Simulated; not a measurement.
# Infrared spectrum of KZnF₃ from first principles

KZnF₃ in the cubic space group Pm3̄m; a = 4.121 Å. The modes were computed with PBE by linear response (a plane-wave cutoff of 1143 eV and 6 × 6 × 6 k-points), at the computed lattice constants. Each line is drawn with a width of 12 cm⁻¹, chosen for the plot; the lines are those of transverse modes, and the longitudinal ones of polar modes lie higher.

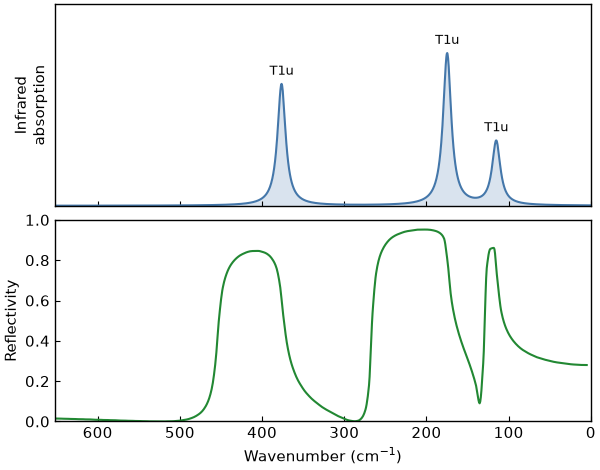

Of the 15 modes at the zone centre three are acoustic. The other 12 lie at four frequencies. The strongest infrared line is the T1u one at 174.8 cm⁻¹. The vibrations raise the dielectric constant from 2.37 (electrons alone) to 10.52. More than 80 % of the light is reflected from about 115 to 125 cm⁻¹, from about 175 to 260 cm⁻¹ and from about 385 to 435 cm⁻¹: reststrahlen bands. The reflectivity treats each mode as an oscillator whose damping is assumed to be 2 % of its frequency.

| frequency (cm⁻¹) | modes | symmetry | infrared (strongest = 100) |
| --- | --- | --- | --- |
| 115.1 | 3 | T1u | 42 |
| 144.9 | 3 | T2u | 0 |
| 174.8 | 3 | T1u | 100 |
| 376.3 | 3 | T1u | 80 |

Cost of the run (DFPT phonons, PBE, KZnF3, 5 atoms, k-mesh 6×6×6, cutoff 1142.9 eV): 66 s of wall time on 4 threads of AMD EPYC 9R14 (Zen 4), shared host.
